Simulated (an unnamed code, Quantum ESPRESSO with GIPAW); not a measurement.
**43Ca and 19F NMR of CaZnF4, calculated**

What would the 43Ca NMR spectrum of CaZnF4 look like, and which site gives which line?

Calculated with Quantum ESPRESSO with GIPAW 8.0dev (patched build); DFT, PBEsol, plane-wave PAW (pslibrary 1.0.0 recipes), scalar-relativistic, GIPAW; a patched development version of the program.

## Step 1: The starting structure

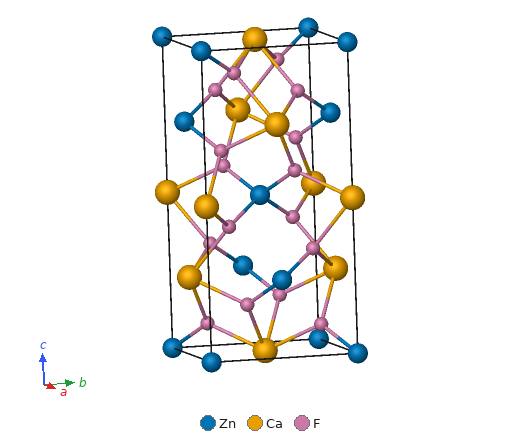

The starting structure, seen slightly off an axis (zinc blue, calcium orange, fluorine pink). This picture shows the conventional cell, with its axes. Bonds to atoms that aren't drawn are left out. Some periodic images of atoms are drawn too.

Coordinates:

```cif
data_structure
_symmetry_space_group_name_H-M 'I4_1/a:1'
_symmetry_Int_Tables_number 88
_cell_length_a 5.3230
_cell_length_b 5.3230
_cell_length_c 11.0120
_cell_angle_alpha 90.000
_cell_angle_beta 90.000
_cell_angle_gamma 90.000
_cell_volume 312.02
loop_
_atom_site_label
_atom_site_type_symbol
_atom_site_symmetry_multiplicity
_atom_site_Wyckoff_symbol
_atom_site_fract_x
_atom_site_fract_y
_atom_site_fract_z
_atom_site_occupancy
Zn1 Zn 4 a 0.00000 0.50000 0.25000 1
Ca1 Ca 4 b 0.50000 0.00000 0.25000 1
F1 F 16 f 0.32608 0.76442 0.41353 1
```

The cell is an entry of the Crystallography Open Database; it need not be the form that is stable at ambient conditions.

This structure had its atoms relaxed beforehand (DFT, PBEsol, plane-wave PAW (pslibrary 1.0.0 recipes), Quantum ESPRESSO with GIPAW), starting from the database entry, since shieldings follow bond lengths closely.

## Step 2: The SCF step

GIPAW is a response on top of the ground state, so the wavefunctions come first. Their errors pass straight into the induced current, hence the tight threshold. No empty states are asked for: the response is solved without them. The mesh has a spacing of 0.42 Å⁻¹ at most. The PAW files were made with ld1.x from the pslibrary 1.0.0 recipes, with GIPAW reconstruction switched on (the recipe of F slightly mended, as the packaged one fails to give a sound file).

scf.in

```
&control
  calculation = 'scf'
  prefix = 'x'
  outdir = './tmp/'
  pseudo_dir = './'
/
&system
  ibrav = 0
  nat = 12
  ntyp = 3
  ecutwfc = 55
  ecutrho = 330
  nbnd = 50
/
&electrons
  conv_thr = 1.0d-10
  mixing_beta = 0.7
  electron_maxstep = 100
/
ATOMIC_SPECIES
  Zn 65.380 Zn.pbesol-dn-kjpaw_psl.1.0.0-gipaw.UPF
  Ca 40.078 Ca.pbesol-spn-kjpaw_psl.1.0.0-gipaw.UPF
  F 18.998 F.pbesol-n-kjpaw_psl.1.0.0-gipaw.UPF
CELL_PARAMETERS angstrom
  -2.66150000 2.66150000 5.50600000
  2.66150000 -2.66150000 5.50600000
  2.66150000 2.66150000 -5.50600000
ATOMIC_POSITIONS crystal
  Zn 0.75000000 0.25000000 0.50000000
  Zn 0.00000000 0.00000000 0.00000000
  Ca 0.25000000 0.75000000 0.50000000
  Ca 0.50000000 0.50000000 0.00000000
  F 0.17795148 0.73960364 0.09050090
  F 0.83745058 0.42795148 0.93834784
  F 0.64910274 0.08745058 0.90949910
  F 0.48960364 0.89910274 0.06165216
  F 0.57204852 0.51039636 0.40949910
  F 0.91254942 0.82204852 0.56165216
  F 0.10089726 0.16254942 0.59050090
  F 0.26039636 0.35089726 0.43834784
K_POINTS automatic
  4 4 4 0 0 0
```

Command:

```bash
mpirun -np 4 pw.x -nk 4 -in scf.in > scf.out
```

Log:

```text
using ibrav=0 with symmetry is DISCOURAGED, use correct ibrav instead

     bravais-lattice index     =            0
     lattice parameter (alat)  =      12.6037  a.u.
     unit-cell volume          =    1052.7997 (a.u.)^3
     number of atoms/cell      =           12
     number of atomic types    =            3
     number of electrons       =       100.00
     number of Kohn-Sham states=           50
     kinetic-energy cutoff     =      55.0000  Ry
     charge density cutoff     =     330.0000  Ry
     scf convergence threshold =      1.0E-10
     mixing beta               =       0.7000
     number of iterations used =            8  plain     mixing
     Exchange-correlation= SLA-PW-PSX-PSC
                           (   1   4  10   8   0   0   0)
[...]
Zn               12.00    65.38000     Zn( 1.00)
     Ca               10.00    40.07800     Ca( 1.00)
     F                 7.00    18.99800     F ( 1.00)

      8 Sym. Ops., with inversion, found ( 4 have fractional translation)
[...]
number of k points=    14
[...]
Dense  grid:   106453 G-vectors     FFT dimensions: (  80,  80,  80)

     Smooth grid:    58077 G-vectors     FFT dimensions: (  60,  60,  60)

     Check: negative core charge=   -0.000003

     Initial potential from superposition of free atoms

     starting charge      99.9838, renormalised to     100.0000
     Starting wfcs are   66 randomized atomic wfcs

     Self-consistent Calculation

     iteration #  1     ecut=    55.00 Ry     beta= 0.70
     Davidson diagonalization with overlap
     ethr =  1.00E-02,  avg # of iterations =  2.0

     total energy              =   -1216.25761803 Ry
     estimated scf accuracy    <       1.34120945 Ry

     iteration #  2     ecut=    55.00 Ry     beta= 0.70
     Davidson diagonalization with overlap
     ethr =  1.34E-03,  avg # of iterations =  4.2

     total energy              =   -1216.79823311 Ry
     estimated scf accuracy    <       1.19452602 Ry

     iteration #  3     ecut=    55.00 Ry     beta= 0.70
     Davidson diagonalization with overlap
     ethr =  1.19E-03,  avg # of iterations =  2.0

     total energy              =   -1216.98660674 Ry
     estimated scf accuracy    <       0.03239468 Ry

[...]
total energy              =   -1217.03634796 Ry
[...]
iteration # 12     ecut=    55.00 Ry     beta= 0.70
     Davidson diagonalization with overlap
     ethr =  1.50E-12,  avg # of iterations = 10.6

     total energy              =   -1217.03634798 Ry
     estimated scf accuracy    <          5.1E-10 Ry

     iteration # 13     ecut=    55.00 Ry     beta= 0.70
     Davidson diagonalization with overlap
     ethr =  5.13E-13,  avg # of iterations =  2.9

     End of self-consistent calculation
     [one-electron energies left out]

!    total energy              =   -1217.03634798 Ry
     total all-electron energy =    -11491.853469 Ry
     estimated scf accuracy    <          4.5E-12 Ry

     The total energy is the sum of the following terms:
     one-electron contribution =    -372.20423386 Ry
     hartree contribution      =     262.81494767 Ry
     xc contribution           =    -193.44256375 Ry
     ewald contribution        =    -525.60775674 Ry
     one-center paw contrib.   =    -388.59674129 Ry

     convergence has been achieved in  13 iterations
[...]
JOB DONE.
```

It took 1.7 min on 4 MPI ranks of Arm Neoverse V1, shared host; peak memory 1 GiB; 6.7 min of CPU time.

It converged in 13 cycles to an estimated accuracy of 4e-12 Ry, on 14 irreducible k-points.

## Step 3: GIPAW: job nmr

The job finds the current that a weak uniform field induces (applied as a long wave, q_gipaw) and the field that this current makes at each nucleus. On atoms with p or d valence electrons much of the paramagnetic part arises close to the nucleus, where the PAW partial waves rebuild the true states. pawproj makes the reconstruction use the PAW data sets' own projectors.

nmr.in

```
&inputgipaw
  job = 'nmr'
  prefix = 'x'
  tmp_dir = './tmp/'
  restart_mode = 'from_scratch'
  verbosity = 'low'
  q_gipaw = 0.01
  spline_ps = .true.
  conv_threshold = 1.0d-11
  use_nmr_macroscopic_shape = .false.
  pawproj(1) = .true.
  pawproj(2) = .true.
  pawproj(3) = .true.
/
```

Command:

```bash
mpirun -np 4 gipaw.x -in nmr.in > nmr.out
```

Log:

```text
[banner, memory and clock lines left out]
[a note of our patched build left out]

     Parallelizing q-star over 1 images

     IMPORTANT: XC functional enforced from input :
     Exchange-correlation= PBESOL
                           (   1   4  10   8   0   0   0)
     Any further DFT definition will be discarded
     Please, verify this is what you really want

     Check: negative core charge=   -0.000003
[...]
projs nearly linearly dependent: l=0  n1,n2= 1, 2  s=  0.99168239
[...]
alpha_pv=     72.2808 eV

     spline_ps is .false., expect some extrapolation errors

     q-space interpolation up to    66.00 Rydberg

     GIPAW job: nmr
     NMR macroscopic correction: no
[...]
Computing the magnetic susceptibility     isolve=0    ethr=  0.1000E-10
     Starting from scratch
     k-point #    1 of    14      pool #  1    cpu time:       1.9
[...]
End of magnetic susceptibility calculation

     f-sum rule (1st term):
           -77.6906          0.0000          0.0000
            -0.0000        -77.6906         -0.0000
            -0.0000          0.0000        -77.6454

     f-sum rule (2nd term):
            -3.5115         -0.0000         -0.0000
             0.0000         -3.5115          0.0000
            -0.0000         -0.0000         -3.5567

     f-sum rule (should be   -81.1836):
           -81.2021         -0.0000          0.0000
             0.0000        -81.2021         -0.0000
            -0.0000          0.0000        -81.2020

[... susceptibilities left out ...]
     Contributions to the NMR chemical shifts: -------------------------------

     Macroscopic shape contribution in ppm:                    0.00
             0.0000          0.0000          0.0000
             0.0000          0.0000          0.0000
             0.0000          0.0000          0.0000

     Core contribution in ppm:

     Atom  1  Zn  pos: (  0.000000  0.399051  0.412770)  core sigma:        2274.59
     Atom  2  Zn  pos: (  0.000000  0.000000  0.000000)  core sigma:        2274.59
     Atom  3  Ca  pos: (  0.399051  0.000000  0.412770)  core sigma:        1264.01
     Atom  4  Ca  pos: (  0.000000  0.000000  0.825540)  core sigma:        1264.01
     Atom  5  F   pos: (  0.260242 -0.188013  0.682766)  core sigma:         305.83
     Atom  6  F   pos: (  0.211038  0.537860  0.269996)  core sigma:         305.83
     Atom  7  F   pos: (  0.138809  0.587064 -0.142774)  core sigma:         305.83
     Atom  8  F   pos: (  0.188013 -0.138809  1.095537)  core sigma:         305.83
     Atom  9  F   pos: (  0.138809  0.188013  0.555544)  core sigma:         305.83
     Atom 10  F   pos: (  0.188013  0.260242  0.968314)  core sigma:         305.83
     Atom 11  F   pos: (  0.260242  0.211038 -0.269996)  core sigma:         305.83
     Atom 12  F   pos: (  0.211038  0.138809  0.142774)  core sigma:         305.83

     Bare contribution in ppm:

     Atom  1  Zn  pos: (  0.000000  0.399051  0.412770)  bare sigma:          39.04
[...]
Atom  2  Zn  pos: (  0.000000  0.000000  0.000000)  bare sigma:          39.04
[...]
Atom  3  Ca  pos: (  0.399051  0.000000  0.412770)  bare sigma:         107.30
[...]
Atom  4  Ca  pos: (  0.000000  0.000000  0.825540)  bare sigma:         107.30
[...]
Atom  5  F   pos: (  0.260242 -0.188013  0.682766)  bare sigma:          87.13
[...]
Atom  6  F   pos: (  0.211038  0.537860  0.269996)  bare sigma:          87.13
[...]
Atom  7  F   pos: (  0.138809  0.587064 -0.142774)  bare sigma:          87.13
[...]
Atom  8  F   pos: (  0.188013 -0.138809  1.095537)  bare sigma:          87.13
[...]
Atom  9  F   pos: (  0.138809  0.188013  0.555544)  bare sigma:          87.13
[...]
Atom 10  F   pos: (  0.188013  0.260242  0.968314)  bare sigma:          87.13
[...]
Atom 11  F   pos: (  0.260242  0.211038 -0.269996)  bare sigma:          87.13
[...]
Atom 12  F   pos: (  0.211038  0.138809  0.142774)  bare sigma:          87.13
[...]
Diamagnetic contribution in ppm:

     Atom  1  Zn  pos: (  0.000000  0.399051  0.412770)  dia sigma:         215.46
[...]
Atom  2  Zn  pos: (  0.000000  0.000000  0.000000)  dia sigma:         215.46
[...]
Atom  3  Ca  pos: (  0.399051  0.000000  0.412770)  dia sigma:          -3.48
[...]
Atom  4  Ca  pos: (  0.000000  0.000000  0.825540)  dia sigma:          -3.48
[...]
Atom  5  F   pos: (  0.260242 -0.188013  0.682766)  dia sigma:          43.06
[...]
Atom  6  F   pos: (  0.211038  0.537860  0.269996)  dia sigma:          43.06
[...]
Atom  7  F   pos: (  0.138809  0.587064 -0.142774)  dia sigma:          43.06
[...]
Atom  8  F   pos: (  0.188013 -0.138809  1.095537)  dia sigma:          43.06
[...]
Atom  9  F   pos: (  0.138809  0.188013  0.555544)  dia sigma:          43.06
[...]
Atom 11  F   pos: (  0.260242  0.211038 -0.269996)  dia sigma:          43.06
[...]
Atom 12  F   pos: (  0.211038  0.138809  0.142774)  dia sigma:          43.06
[...]
Paramagnetic contribution in ppm:

     Atom  1  Zn  pos: (  0.000000  0.399051  0.412770)  para sigma:         957.22
[...]
Atom  2  Zn  pos: (  0.000000  0.000000  0.000000)  para sigma:         957.22
[...]
Atom  3  Ca  pos: (  0.399051  0.000000  0.412770)  para sigma:        -495.84
[...]
Atom  4  Ca  pos: (  0.000000  0.000000  0.825540)  para sigma:        -495.84
[...]
Atom  5  F   pos: (  0.260242 -0.188013  0.682766)  para sigma:         170.66
[...]
Atom  6  F   pos: (  0.211038  0.537860  0.269996)  para sigma:         170.66
[...]
Atom  7  F   pos: (  0.138809  0.587064 -0.142774)  para sigma:         170.66
[...]
Atom  8  F   pos: (  0.188013 -0.138809  1.095537)  para sigma:         170.66
[...]
Atom  9  F   pos: (  0.138809  0.188013  0.555544)  para sigma:         170.66
[...]
Atom 10  F   pos: (  0.188013  0.260242  0.968314)  para sigma:         170.66
[...]
Atom 11  F   pos: (  0.260242  0.211038 -0.269996)  para sigma:         170.66
[...]
Atom 12  F   pos: (  0.211038  0.138809  0.142774)  para sigma:         170.66
[...]
Paramagnetic US occ-occ contribution in ppm:

     Atom  1  Zn  pos: (  0.000000  0.399051  0.412770)  para_oo sigma:          -8.15
[...]
Atom  2  Zn  pos: (  0.000000  0.000000  0.000000)  para_oo sigma:          -8.15
[...]
Atom  3  Ca  pos: (  0.399051  0.000000  0.412770)  para_oo sigma:          -3.03
[...]
Atom  4  Ca  pos: (  0.000000  0.000000  0.825540)  para_oo sigma:          -3.03
[...]
Atom  5  F   pos: (  0.260242 -0.188013  0.682766)  para_oo sigma:          -0.67
[...]
Atom  6  F   pos: (  0.211038  0.537860  0.269996)  para_oo sigma:          -0.67
[...]
Atom  7  F   pos: (  0.138809  0.587064 -0.142774)  para_oo sigma:          -0.67
[...]
Atom  8  F   pos: (  0.188013 -0.138809  1.095537)  para_oo sigma:          -0.67
[...]
Atom  9  F   pos: (  0.138809  0.188013  0.555544)  para_oo sigma:          -0.67
[...]
Atom 10  F   pos: (  0.188013  0.260242  0.968314)  para_oo sigma:          -0.67
[...]
Atom 11  F   pos: (  0.260242  0.211038 -0.269996)  para_oo sigma:          -0.67
[...]
Atom 12  F   pos: (  0.211038  0.138809  0.142774)  para_oo sigma:          -0.67
[...]
Paramagnetic US L_R Q_R contribution in ppm:

     Atom  1  Zn  pos: (  0.000000  0.399051  0.412770)  para_lq sigma:       -1733.06
[...]
Atom  2  Zn  pos: (  0.000000  0.000000  0.000000)  para_lq sigma:       -1733.06
[...]
Atom  3  Ca  pos: (  0.399051  0.000000  0.412770)  para_lq sigma:         264.14
[...]
Atom  4  Ca  pos: (  0.000000  0.000000  0.825540)  para_lq sigma:         264.14
[...]
Atom  5  F   pos: (  0.260242 -0.188013  0.682766)  para_lq sigma:        -321.58
[...]
Atom  6  F   pos: (  0.211038  0.537860  0.269996)  para_lq sigma:        -321.58
[...]
Atom  7  F   pos: (  0.138809  0.587064 -0.142774)  para_lq sigma:        -321.58
[...]
Atom  8  F   pos: (  0.188013 -0.138809  1.095537)  para_lq sigma:        -321.58
[...]
Atom  9  F   pos: (  0.138809  0.188013  0.555544)  para_lq sigma:        -321.58
[...]
Atom 10  F   pos: (  0.188013  0.260242  0.968314)  para_lq sigma:        -321.58
[...]
Atom 11  F   pos: (  0.260242  0.211038 -0.269996)  para_lq sigma:        -321.58
[...]
Atom 12  F   pos: (  0.211038  0.138809  0.142774)  para_lq sigma:        -321.58
[...]
Total NMR chemical shifts in ppm: ---------------------------------------
     (adopting the Simpson convention for anisotropy and asymmetry)-----------

     Atom  1  Zn  pos: (  0.000000  0.399051  0.412770)  Total sigma:        1745.11
          1771.6524         -1.6217         -0.0000
             1.6217       1771.6524          0.0000
            -0.0000         -0.0000       1692.0170

     Zn      1    anisotropy:    -79.64    eta:    0.0000
[...]
Atom  2  Zn  pos: (  0.000000  0.000000  0.000000)  Total sigma:        1745.11
[... its tensor is left out ...]
     Atom  3  Ca  pos: (  0.399051  0.000000  0.412770)  Total sigma:        1133.10
          1132.8378          0.6204          0.0000
            -0.6204       1132.8378         -0.0000
             0.0000          0.0000       1133.6207

     Ca      3    anisotropy:      0.78    eta:    0.0000
[...]
Atom  4  Ca  pos: (  0.000000  0.000000  0.825540)  Total sigma:        1133.10
[... its tensor is left out ...]
     Atom  5  F   pos: (  0.260242 -0.188013  0.682766)  Total sigma:         284.42
           292.9467         -6.3751        -22.3625
            -5.3456        279.1296         -5.1927
           -27.6956         -0.7216        281.1826

     F       5    anisotropy:     42.88    eta:    0.7415
[...]
Atom  6  F   pos: (  0.211038  0.537860  0.269996)  Total sigma:         284.42
[... its tensor is left out ...]
     Atom  7  F   pos: (  0.138809  0.587064 -0.142774)  Total sigma:         284.42
[... its tensor is left out ...]
     Atom  8  F   pos: (  0.188013 -0.138809  1.095537)  Total sigma:         284.42
[... its tensor is left out ...]
     Atom  9  F   pos: (  0.138809  0.188013  0.555544)  Total sigma:         284.42
[... its tensor is left out ...]
     Atom 10  F   pos: (  0.188013  0.260242  0.968314)  Total sigma:         284.42
[... its tensor is left out ...]
     Atom 11  F   pos: (  0.260242  0.211038 -0.269996)  Total sigma:         284.42
[... its tensor is left out ...]
     Atom 12  F   pos: (  0.211038  0.138809  0.142774)  Total sigma:         284.42
[... its tensor is left out ...]
```

Wall time 24 min (4 MPI ranks); peak memory 0.81 GiB; 1.6 h of CPU time.

The f-sum rule is met to 0.019 of 81.2 (0.02 %). Converged shieldings require that this miss be small, but a small miss does not prove them.

From the symmetric part of each tensor, with principal values σ11 ≤ σ22 ≤ σ33: σ_iso is their mean, the span is σ33 − σ11 and the skew 3(σ_iso − σ22)/span. (gipaw.x prints an anisotropy in another convention.)

```csv
site,atom no.,atoms in cell,σ_iso (ppm),span (ppm),skew
Zn,1,2,1745,80,-1.00
Ca,3,2,1133,1,1.00
F,5,8,284.4,53.5,0.21
```

The macroscopic shape term is switched off. For a spherical sample the valence susceptibility of this run would add about 8 ppm to every site, a rough estimate, since the susceptibility converges slowly and lacks part of the PAW terms. Differences within the crystal don't depend on it, but shieldings of different compounds can't be compared to better than a few ppm without it.

An axis of order three or more runs through Zn and Ca, so two principal values coincide and the skew is ±1. In this run the largest span is that of Zn (site symmetry -4), with principal values 1692, 1772 and 1772 ppm.

(Continued in part 2 of 2.)

[Banner, clock, file and message-heading lines were taken out of the pw.x and gipaw.x logs.]

[Logs are printed without paths, hosts, clocks, repeated set-up lines and the standing remarks that a program may print on its own settings, such as how far it seeks lower states.]

[Hosts, paths, dates, database ids (printed as entryN), source tags and the programs' standing remarks are cut or masked in the printed files.]

[Where no reference line passes its bar on scatter, no shift is given, so a measured shift of this compound may stand uncompared.]
